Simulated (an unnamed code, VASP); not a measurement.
# Cross-check of SnS between VASP and the unnamed code, part 2 of 2

One calculation is typed for both programs; each brings its own data sets and cutoff. How far apart do they land?

VASP 6.6.1 and the unnamed code.

So far: Starting point; the unnamed code: single point, RPBE with D3(BJ).

The database entry behind the starting cell lists a temperature of 905 K, so it need not match the best structure at ambient conditions.

### 3. VASP: single point, RPBE with D3(BJ)

Level of this step: RPBE with D3(BJ); plane waves and PAW (Sn, S) (VASP).

The same cell, functional, mesh and smearing now go to VASP, with its own data sets and cutoff.

Lines of VASP's logs that name or quote its potential files are left out.

Input file INCAR:

```
SYSTEM = SnS
PREC = Normal
ENCUT = 300
EDIFF = 1E-06
NELM = 120
ISMEAR = 0
SIGMA = 0.05
LREAL = Auto
ALGO = Fast
GGA = RP
IVDW = 12
NBANDS = 102
LORBIT = 11
LWAVE = .FALSE.
LCHARG = .TRUE.
IDIPOL = 3
LDIPOL = .TRUE.
DIPOL = 0.5 0.5 0.419
LVHAR = .TRUE.
LVACPOTAV = .TRUE.
LELF = .TRUE.
NEDOS = 1500
```

Input file POSCAR:

```
SnS
1.0
    8.2960000000      0.0000000000      0.0000000000
    0.0000000000      8.3540000000      0.0000000000
    0.0000000000      0.0000000000     27.5060000000
Sn S
16 16
Direct
    0.7500000000      0.1250000000      0.2719406700
    0.7500000000      0.6250000000      0.2719406700
    0.2500000000      0.1250000000      0.2719406700
    0.2500000000      0.6250000000      0.2719406700
    0.5000000000      0.3750000000      0.3804551700
    0.5000000000      0.8750000000      0.3804551700
    0.0000000000      0.3750000000      0.3804551700
    0.0000000000      0.8750000000      0.3804551700
    0.0000000000      0.1250000000      0.4643256253
    0.0000000000      0.6250000000      0.4643256253
    0.5000000000      0.1250000000      0.4643256253
    0.5000000000      0.6250000000      0.4643256253
    0.7500000000      0.3750000000      0.5585714350
    0.7500000000      0.8750000000      0.5585714350
    0.2500000000      0.3750000000      0.5585714350
    0.2500000000      0.8750000000      0.5585714350
    0.5000000000      0.3750000000      0.2848789400
    0.5000000000      0.8750000000      0.2848789400
    0.0000000000      0.3750000000      0.2848789400
    0.0000000000      0.8750000000      0.2848789400
    0.7500000000      0.1250000000      0.3675169100
    0.7500000000      0.6250000000      0.3675169100
    0.2500000000      0.1250000000      0.3675169100
    0.2500000000      0.6250000000      0.3675169100
    0.7500000000      0.3750000000      0.4676893216
    0.7500000000      0.8750000000      0.4676893216
    0.2500000000      0.3750000000      0.4676893216
    0.2500000000      0.8750000000      0.4676893216
    0.0000000000      0.1250000000      0.5558147238
    0.0000000000      0.6250000000      0.5558147238
    0.5000000000      0.1250000000      0.5558147238
    0.5000000000      0.6250000000      0.5558147238
```

Input file KPOINTS:

```
Automatic mesh
0
Gamma
2 2 1
0 0 0
```

The projector-augmented-wave data sets are Sn and S (PBE family, release 64).

Run with:

```console
$ export OMP_NUM_THREADS=5
$ mpirun -np 1 vasp_std
```

Numbers of over 12 decimals in the logs are rounded to 6 here.

Log:

```text
[banner, memory and clock lines left out]
running    1 mpi-ranks, on    1 nodes
[...]
Offloading initialized ...    1 GPUs detected
[...]
|                                                                             |
|               ----> ADVICE to this user running VASP <----                  |
|                                                                             |
|     You enforced a specific xc type in the INCAR file but a different       |
|     [... a line on the potential file left out ...]
|     I HOPE YOU KNOW WHAT YOU ARE DOING!                                     |
|                                                                             |

 LDA part: xc-table for (Slater+PW92), standard interpolation
 POSCAR, INCAR and KPOINTS ok, starting setup
[...]
entering main loop
       N       E                     dE             d eps       ncg     rms          rms(c)
DAV:   1     0.957978875867E+03    0.95798E+03   -0.39741E+04   856   0.753E+02
DAV:   2     0.326501977349E+02   -0.92533E+03   -0.89271E+03  1152   0.179E+02
[...]
RMM:  25    -0.128299414110E+03   -0.55093E-05   -0.14903E-06   645   0.185E-03    0.352E-04
RMM:  26    -0.128299419965E+03   -0.58551E-05   -0.56144E-07   509   0.125E-03    0.105E-03
RMM:  27    -0.128299420937E+03   -0.97152E-06   -0.16522E-07   393   0.836E-04
|                                                                             |
|           W    W    AA    RRRRR   N    N  II  N    N   GGGG   !!!           |
|           W    W   A  A   R    R  NN   N  II  NN   N  G    G  !!!           |
|           W    W  A    A  R    R  N N  N  II  N N  N  G       !!!           |
|           W WW W  AAAAAA  RRRRR   N  N N  II  N  N N  G  GGG   !            |
|           WW  WW  A    A  R   R   N   NN  II  N   NN  G    G                |
|           W    W  A    A  R    R  N    N  II  N    N   GGGG   !!!           |
|                                                                             |
|     Did not find any points to average over, which means that no vacuum     |
|     field-free region was found. Please increase the size of  your cell     |
|     in the dimension of the dipole correction to obtain accurate            |
|     workfunction values.                                                    |
|                                                                             |

   1 F= -.17166247E+03 E0= -.17166247E+03  d E =-.233283E-11
```

Hardware: 1 × NVIDIA H100 80GB HBM3 (shared with other runs) with 1 MPI rank × 5 threads of AMD EPYC 7R13 (Zen 3), shared host.

Parts of OUTCAR (step 3):

```text
 Edisp (eV)  -43.36305

  Total     -53.23134   -51.41513   -15.94013     0.00000     0.00000     0.00000
  in kB     -44.73911   -43.21264   -13.39713     0.00000     0.00000     0.00000
  external pressure =      -33.78 kB  Pullay stress =        0.00 kB

 POSITION                                       TOTAL-FORCE (eV/Angst)
 -----------------------------------------------------------------------------------
      6.22200      1.04425      7.48000        -0.000000     -0.000000      0.935304
      6.22200      5.22125      7.48000         0.000000     -0.000000      0.935304
      2.07400      1.04425      7.48000         0.000000     -0.000000      0.935304
      2.07400      5.22125      7.48000         0.000000     -0.000000      0.935304
      4.14800      3.13275     10.46480        -0.000000      0.000000     -1.081094
      4.14800      7.30975     10.46480         0.000000     -0.000000     -1.081094
      0.00000      3.13275     10.46480        -0.000000      0.000000     -1.081094
      0.00000      7.30975     10.46480        -0.000000      0.000000     -1.081094
      0.00000      1.04425     12.77174         0.000000      0.000000     -0.030747
      0.00000      5.22125     12.77174        -0.000000     -0.000000     -0.030747
      4.14800      1.04425     12.77174         0.000000     -0.000000     -0.030747
      4.14800      5.22125     12.77174         0.000000     -0.000000     -0.030747
      6.22200      3.13275     15.36407        -0.000000     -0.000000     -0.011704
      6.22200      7.30975     15.36407        -0.000000     -0.000000     -0.011704
[...]
-----------------------------------------------------------------------------------
    total drift:                               -0.000000     -0.000000     -0.155441

  FREE ENERGIE OF THE ION-ELECTRON SYSTEM (eV)
  ---------------------------------------------------
  free  energy   TOTEN  =      -171.6624702165 eV

  energy  without entropy=     -171.6624702165  energy(sigma->0) =     -171.66247022

[... 3 further parts left out ...]
[key lines of the parts left out:]
E-fermi :  -0.6174
```

### 4. Differences

Known differences besides the PAW data sets themselves: the data sets hold 320 valence electrons in the unnamed code (default PAW (the set named soft_2) files) and 160 in VASP; the cutoff is 420 eV in the unnamed code and 300 eV in VASP (PREC = Normal, projectors in real space); the unnamed code makes its cores anew for this functional, VASP keeps those of its PBE data sets; VASP leaves aspherical gradient terms in its spheres out (LASPH is not set), the unnamed code keeps them. Total energies have different zeros and are not compared.

The two programs side by side:

| quantity | unnamed code | VASP | difference |
| --- | --- | --- | --- |
| gap on the k mesh (eV) | 0.810 | 0.812 | -0.002 |

Forces on 10 of the 32 atoms, picked by the larger force of the two programs (eV/Å; atoms numbered as in POSCAR):

| atom | unnamed code x, y, z | VASP x, y, z |
| --- | --- | --- |
| Sn1 | 0.000, 0.000, 0.901 | 0.000, 0.000, 0.935 |
| Sn2 | 0.000, 0.000, 0.901 | 0.000, 0.000, 0.935 |
| Sn3 | 0.000, 0.000, 0.901 | 0.000, 0.000, 0.935 |
| Sn4 | 0.000, 0.000, 0.901 | 0.000, 0.000, 0.935 |
| Sn5 | 0.000, 0.000, -1.083 | 0.000, 0.000, -1.081 |
| Sn6 | 0.000, 0.000, -1.083 | 0.000, 0.000, -1.081 |
| Sn7 | 0.000, 0.000, -1.083 | 0.000, 0.000, -1.081 |
| Sn8 | 0.000, 0.000, -1.083 | 0.000, 0.000, -1.081 |
| S19 | 0.000, 0.000, 0.347 | 0.000, 0.000, 0.351 |
| S20 | 0.000, 0.000, 0.347 | 0.000, 0.000, 0.351 |

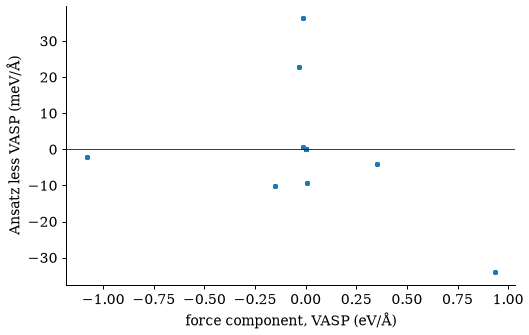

Difference of the force components against their size.

The forces differ by 12 meV/Å r.m.s., which is 3.8 % of the r.m.s. force of 0.30 eV/Å (both taken over all components).

### 5. Summary of results

```yaml
r_m_s_force_difference_single_point_rpbe_with_d3_bj: 3.8 % of the r.m.s. force
```

The r.m.s. force difference is 3.8 % of the r.m.s. force (single point, RPBE with D3(BJ)), beyond the 3 % picked in this series as the mark of a large difference. How closely two codes agree says nothing of how well the functional describes the real material.

[Lines on the potential files, build, host, timing and source positions are cut from VASP's logs without a mark.]

[Logs are printed without paths, hosts, clocks, repeated set-up lines and the standing remarks that a program may print on its own settings, such as how far it seeks lower states.]

[Hosts, paths, dates, database ids (printed as entryN), source tags and the programs' standing remarks are cut or masked in the printed files.]
